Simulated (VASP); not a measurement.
# A vacancy on the Al site in TiAl3, part 3 of 5

Aim: the formation energy and local structure of a vacancy on the Al site in TiAl3. The start is a computed cell from the Materials Project.

VASP 6.6.1, plane waves and PAW; the level of theory is named at each step.

Still holding for the runs below: The k-mesh is coarse for a metal.

So far. Step 4 (Reference Al): The run ended after 2 ionic steps, 0.010 eV below its first step, once forces and stress met EDIFFG = -0.02. Step 4 (Reference Al): Energy at zero smearing: -4.19745 eV.

**5. Reference Ti**

This step: LDA; plane waves and PAW (Ti) (VASP 6.6.1).

System of this step: Ti. The structure is hexagonal, space group P6_3/mmc (No. 194). The conventional cell has a = 2.950 Å, b = 2.950 Å, c = 4.685 Å, α = 90.00°, β = 90.00°, γ = 120.00°. Nearest to Ti lie 12 Ti at 2.90 to 2.95 Å.

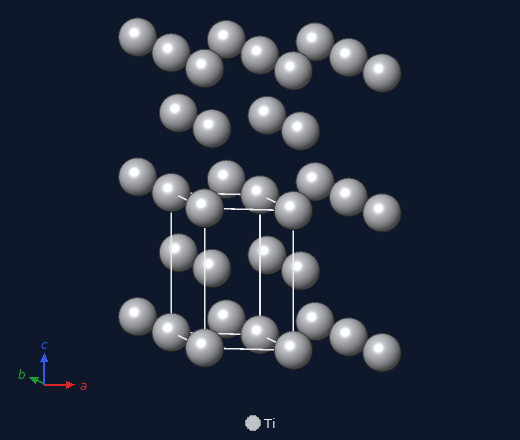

The cell of this step (titanium light grey). 2×2×2 cells are drawn. Some periodic images of atoms are drawn too.

Ti is not exchanged here; its energy serves the host's formation enthalpy.

INCAR reads:

```
SYSTEM = Ti
PREC = Normal
ENCUT = 300
EDIFF = 1E-05
NELM = 120
ISMEAR = 1
SIGMA = 0.1
LREAL = Auto
ALGO = Fast
GGA = CA
NBANDS = 10
LASPH = .TRUE.
LORBIT = 11
LWAVE = .FALSE.
LCHARG = .FALSE.
KPAR = 4
IBRION = 2
NSW = 25
ISIF = 3
EDIFFG = -0.02
POTIM = 0.4
```

POSCAR reads:

```
Ti
1.0
    2.9500000000      0.0000000000      0.0000000000
   -1.4750000000      2.5547749412      0.0000000000
    0.0000000000      0.0000000000      4.6846000000
Ti
2
Direct
    0.0000000000      0.0000000000      0.0000000000
    0.3333333333      0.6666666667      0.5000000000
```

KPOINTS reads:

```
Automatic mesh
0
Gamma
10 10 6
0 0 0
```

PAW data sets: Ti (LDA family, release 64).

Launch:

```console
$ mpirun -np 4 vasp_std
```

The program printed:

```text
[banner, memory and clock lines left out]
running    4 mpi-ranks, on    1 nodes
 distrk:  each k-point on    1 cores,    4 groups
 distr:  one band on    1 cores,    1 groups

 POSCAR found type information on POSCAR Ti
 POSCAR found :  1 types and       2 ions
 [... a notice as in an earlier step ...]

 LDA part: xc-table for (Slater(with rela. corr.)+CA(PZ))
 , standard interpolation
 POSCAR, INCAR and KPOINTS ok, starting setup
 FFT: planning ... GRIDC
 FFT: planning ... GRID_SOFT
 FFT: planning ... GRID
 WAVECAR not read
 entering main loop
       N       E                     dE             d eps       ncg     rms          rms(c)
DAV:   1     0.424442452012E+01    0.42444E+01   -0.23492E+03  1120   0.456E+02
DAV:   2    -0.183326462749E+02   -0.22577E+02   -0.21637E+02  1138   0.948E+01
DAV:   3    -0.192206870822E+02   -0.88804E+00   -0.86881E+00  1596   0.203E+01
DAV:   4    -0.192313191413E+02   -0.10632E-01   -0.10605E-01  1356   0.200E+00
DAV:   5    -0.192313605404E+02   -0.41399E-04   -0.41396E-04  1418   0.108E-01    0.152E+01
RMM:   6    -0.171213290633E+02    0.21100E+01   -0.40639E+00  1120   0.198E+01    0.367E+00
RMM:   7    -0.169177449544E+02    0.20358E+00   -0.18572E+00  1120   0.867E+00    0.117E+00
RMM:   8    -0.169232520546E+02   -0.55071E-02   -0.29246E-01  1120   0.560E+00    0.766E-01
RMM:   9    -0.169286511844E+02   -0.53991E-02   -0.12194E-01  1125   0.221E+00    0.480E-01
RMM:  10    -0.169265630606E+02    0.20881E-02   -0.34444E-02  1120   0.192E+00    0.896E-02
RMM:  11    -0.169271344986E+02   -0.57144E-03   -0.63282E-03  1133   0.315E-01    0.400E-02
RMM:  12    -0.169271356124E+02   -0.11138E-05   -0.27382E-04  1090   0.114E-01    0.356E-02
RMM:  13    -0.169271190442E+02    0.16568E-04   -0.91566E-05  1105   0.790E-02    0.843E-03
RMM:  14    -0.169271211214E+02   -0.20772E-05   -0.15541E-05   835   0.241E-02
   1 F= -.16927121E+02 E0= -.16926442E+02  d E =-.169271E+02
 curvature:   0.00 expect dE= 0.000E+00 dE for cont linesearch  0.000E+00
 trial: gam= 0.00000 g(F)=  0.330E-48 g(S)=  0.363E+00 ort = 0.000E+00 (trialstep = 0.100E+01)
 search vector abs. value=  0.363E+00
 bond charge predicted
       N       E                     dE             d eps       ncg     rms          rms(c)
DAV:   1    -0.171438181928E+02   -0.21670E+00   -0.96195E+00  1120   0.325E+01    0.503E+00
RMM:   2    -0.170543230445E+02    0.89495E-01   -0.11568E-01  1120   0.327E+00    0.201E+00
RMM:   3    -0.170360281059E+02    0.18295E-01   -0.63377E-02  1120   0.156E+00    0.237E-01
RMM:   4    -0.170358123264E+02    0.21578E-03   -0.10709E-02  1121   0.103E+00    0.352E-01
RMM:   5    -0.170378654597E+02   -0.20531E-02   -0.10820E-02  1140   0.775E-01    0.625E-01
RMM:   6    -0.170361760114E+02    0.16894E-02   -0.64716E-03  1120   0.914E-01    0.121E-01
RMM:   7    -0.170361726887E+02    0.33227E-05   -0.35378E-04  1118   0.111E-01    0.372E-02
RMM:   8    -0.170361769060E+02   -0.42173E-05   -0.43953E-05   940   0.437E-02
   2 F= -.17036177E+02 E0= -.17036162E+02  d E =-.109056E+00
[...]
3 F= -.17062410E+02 E0= -.17062167E+02  d E =-.135289E+00
[...]
4 F= -.17062359E+02 E0= -.17062106E+02  d E =-.135238E+00
[...]
5 F= -.17062649E+02 E0= -.17062422E+02  d E =-.289779E-03
 trial-energy change:   -0.000290  1 .order   -0.000291   -0.000366   -0.000217
 step:   2.3033(harm=  2.3033)  dis= 0.00000  next Energy=   -17.062808 (dE=-0.448E-03)
 bond charge predicted
       N       E                     dE             d eps       ncg     rms          rms(c)
DAV:   1    -0.170628718434E+02   -0.21370E-03   -0.13484E-02  1120   0.712E-01    0.470E-02
RMM:   2    -0.170628182009E+02    0.53643E-04   -0.55883E-05  1061   0.675E-02    0.245E-02
RMM:   3    -0.170627984958E+02    0.19705E-04   -0.22663E-05   879   0.306E-02    0.267E-03
RMM:   4    -0.170627985103E+02   -0.14484E-07   -0.20058E-06   630   0.104E-02
   6 F= -.17062799E+02 E0= -.17062587E+02  d E =-.439243E-03
 curvature:  -1.11 expect dE=-0.833E-04 dE for cont linesearch -0.423E-06
 trial: gam=-0.05732 g(F)=  0.212E-47 g(S)=  0.751E-04 ort =-0.120E-04 (trialstep = 0.121E+01)
 search vector abs. value=  0.777E-04
 reached required accuracy - stopping structural energy minimisation
```

Wall time 9.8 s (4 MPI ranks of AMD EPYC 7R43, shared host); peak memory 0.31 GiB; 36 s of CPU time.

Parts of OUTCAR (step 5):

```text
   k-points           NKPTS =     56   k-points in BZ     NKDIM =     56   number of bands    NBANDS=     10

   ENCUT  =  300.0 eV  22.05 Ry    4.70 a.u.   4.17  4.17  6.62*2*pi/ulx,y,z

   NELECT =       8.0000    total number of electrons

 E-fermi :   3.5110

 k-point     1 :       0.0000    0.0000    0.0000
  band No.  band energies     occupation
      1      -2.7328      2.00000
      2       0.6412      2.00000
      3       4.2870     -0.00000
      4       4.2870     -0.00000
      5       4.4794     -0.00000
      6       4.6747     -0.00000
      7       4.8648     -0.00000
    ...

  Total       -0.0380872     -0.0380872     -0.0314497      0.0000000      0.0000000      0.0000000
  in kB       -1.9151421     -1.9151421     -1.5813876      0.0000000      0.0000000      0.0000000
  external PRESSURE =      -1.8038906 kB  Pullay stress =       0.0000000 kB

 POSITION                                       TOTAL-FORCE (eV/Angst)
 -----------------------------------------------------------------------------------
     -0.00000      0.00000      0.00000        -0.000000      0.000000      0.000000
     -0.00000      1.65155      2.24812         0.000000     -0.000000      0.000000
 -----------------------------------------------------------------------------------
    total drift:                               -0.000000      0.000000     -0.000000

  FREE ENERGIE OF THE ION-ELECTRON SYSTEM (eV)
  ---------------------------------------------------
  free  energy   TOTEN  =       -17.0627985103 eV

  energy  without entropy=      -17.0621627301  energy(sigma->0) =      -17.06258658

[... 1 part as in an earlier step ...]

[... 15 further parts left out ...]
```

After so large a change of volume the plane waves of the start cell no longer fit, so the final stress carries a basis-set error. The run keeps the 24 symmetry operations of its start, so it cannot find a distortion of lower symmetry.

The steps of the relaxation:

```tsv
step	energy less that of the first step (eV)	largest force (eV/Å)	pressure (GPa)	volume (Å³)
1	0.0000	0.0000	-11.36	35.31
2	-0.1091	0.0000	6.41	30.43
3	-0.1353	0.0000	0.02	31.80
4	-0.1352	0.0000	-0.30	31.87
5	-0.1355	0.0000	-0.21	31.87
6	-0.1357	0.0000	-0.18	31.86
```

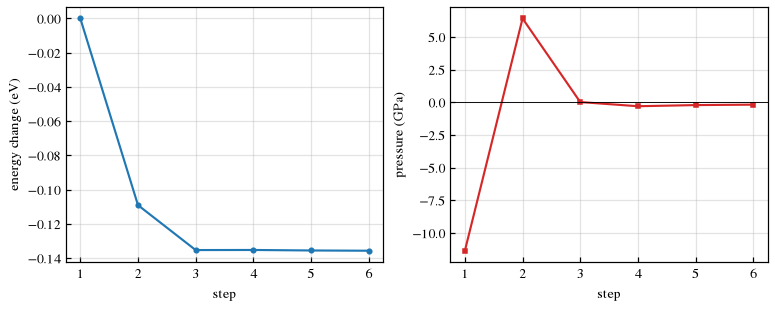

Energy and pressure along the relaxation.

```tsv
conventional cell, symmetrised	before	after	change
a (Å)	2.950	2.861	-3.0 %
b (Å)	2.950	2.861	-3.0 %
c (Å)	4.685	4.496	-4.0 %
volume (Å³/atom)	17.65	15.93	-9.8 %
```

The relaxed structure:

```cif
data_structure
_symmetry_space_group_name_H-M 'P 1'
_symmetry_Int_Tables_number 1
_cell_length_a 2.8606
_cell_length_b 2.8606
_cell_length_c 4.4962
_cell_angle_alpha 90.000
_cell_angle_beta 90.000
_cell_angle_gamma 120.000
_cell_volume 31.86
loop_
_atom_site_label
_atom_site_type_symbol
_atom_site_fract_x
_atom_site_fract_y
_atom_site_fract_z
_atom_site_occupancy
Ti1 Ti 0.00000 0.00000 0.00000 1
Ti2 Ti 0.33333 0.66667 0.50000 1
```

This step gave:

```yaml
electronic_cycles: 39
electrons: 8
free_energy_toten: -17.06 eV
energy_at_zero_smearing: -17.06 eV
fermi_energy: 3.511 eV
```

The run ended after 6 ionic steps, 0.136 eV below its first step, once forces and stress met EDIFFG = -0.02.

Energy at zero smearing: -17.06259 eV.

(Continued in part 4 of 5.)

[Lines on the potential files, build, host, timing and source positions are cut from VASP's logs without a mark.]

[Logs are printed without paths, hosts, clocks, repeated set-up lines and the standing remarks that a program may print on its own settings, such as how far it seeks lower states.]

[Hosts, paths, dates, database ids (printed as entryN), source tags and the programs' standing remarks are cut or masked in the printed files.]

[Runs that stopped without an error message from VASP are left out.]

[In band tables of VASP the shares of atoms and orbitals are scaled to a sum of 1 inside the atoms' spheres.]
